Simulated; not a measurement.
# ZnF₂: electron bands

A single layer of ZnF₂ with a square cell, 1.8 Å from its lowest to its highest nuclei, with a = 3.406 Å in the plane. These bands were calculated with the PBE functional (a plane-wave cutoff of 420 eV and 7 × 7 × 1 k-points). Zero is the top of the valence band.

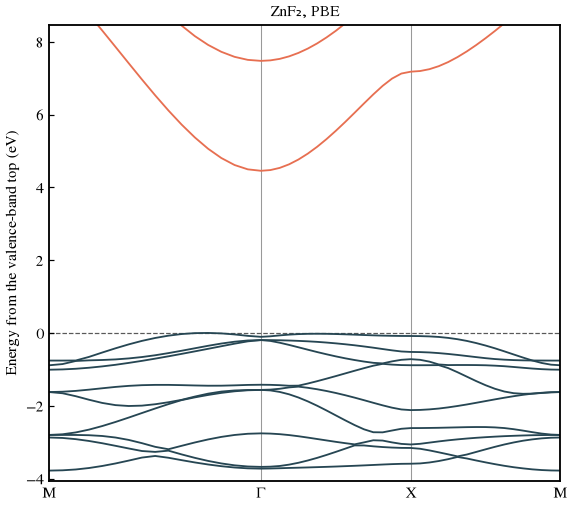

On the lines shown, the highest filled state is between Γ and M (about 25 % of the way from Γ), the lowest empty one at Γ. The gap between them is 4.46 eV and indirect; the smallest vertical gap is 4.56 eV, at Γ. The uppermost set of filled bands, nine in number, spans 3.8 eV on these lines. PBE as a rule gives too small a gap, so the measured one is probably larger.

| point | highest filled (eV) | lowest empty (eV) | difference (eV) |
| --- | --- | --- | --- |
| M | −0.76 | 9.75 | 10.51 |
| Γ | −0.11 | 4.46 | 4.56 |
| X | −0.08 | 7.18 | 7.26 |

Some of these levels lie outside the frame of the plot.

The run (SCF and bands, PBE, ZnF2, 3 atoms, k-mesh 7×7×1, cutoff 420 eV) took 4.3 s on 4 threads of Arm Neoverse N1, shared host.
